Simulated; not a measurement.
# X-ray emission from the valence band of LaAl₂

LaAl₂, cubic, space group Fd3̄m (No. 227), with a = 8.129 Å. Calculated with the LDA+U functional (a plane-wave cutoff of 420 eV and 8 × 8 × 8 k-points); the density of states was taken on 12 × 12 × 12 k-points. An effective U acts on La f (6 eV). Each emission line was made from the density of states around the emitting atom, broadened by 0.5 eV (Gaussian, full width), by the core hole's lifetime and by 0.05 eV more for each eV of depth, for the lifetime of the hole that is left in the band, without transition matrix elements; energies count from the Fermi level, not from the core level.

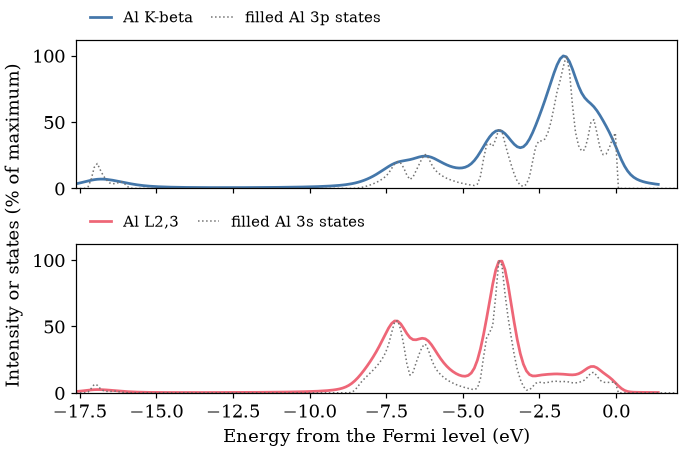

Maxima of at least 15 % of a line's height: Al K-beta at −6.2 eV (24 %), −3.9 eV (44 %) and −1.7 eV (100 %); Al L2,3 at −7.2 eV (54 %), −6.3 eV (41 %), −3.8 eV (100 %) and −0.8 eV (20 %). Each line shows only some of the states around its own atom: Al K-beta the p states of Al; Al L2,3 the s and d states of Al (this run's projection holds Al 3s alone).

The structure is taken as given: this run doesn't tell whether it is the form that the compound takes at room conditions.

The run (SCF, bands and DOS, LDA+U, LaAl2, 6 atoms, k-mesh 8×8×8, cutoff 420 eV, dense mesh 12×12×12) took 6.2 s on 4 threads of Intel Xeon Platinum 8581C at 2.10GHz (Emerald Rapids), shared host.
